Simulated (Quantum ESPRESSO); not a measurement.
# Structure of HfC

HfC (space group Fm3̄m, No. 225), with a = 4.652 Å. Cell and atoms were relaxed with PBE in Quantum ESPRESSO.

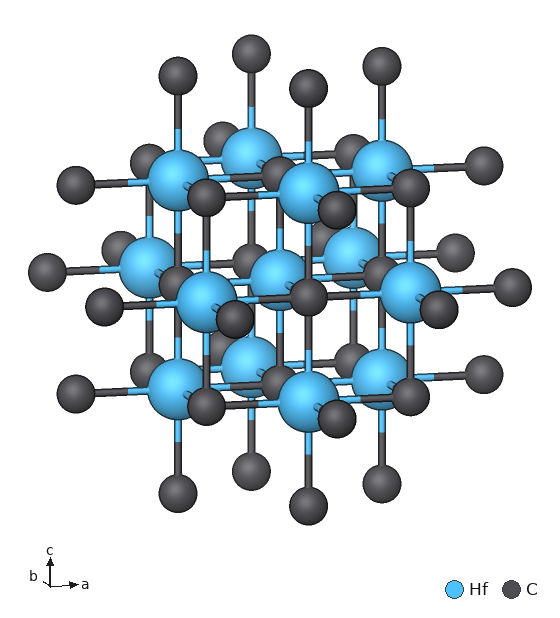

Atoms beyond the cell are drawn where they complete the neighbours of those inside.

Around each Hf lie six C, at the corners of a regular octahedron, 2.33 Å away. The HfC₆ octahedra share edges and corners with one another. Each C is bound to six Hf. The bonds link all atoms into one three-dimensional net.

The conventional cell holds 4 formula units in 100.7 Å³, which makes a density of 12.57 g/cm³.

Measured cost: 29 s on 4 MPI ranks of Arm Neoverse N1, shared host (Quantum ESPRESSO's pw.x, cell relaxation, PBE, HfC, 2 atoms, k-mesh 12×12×12, cutoff 612.3 eV).

[This study's Quantum ESPRESSO runs used version 7.5.]
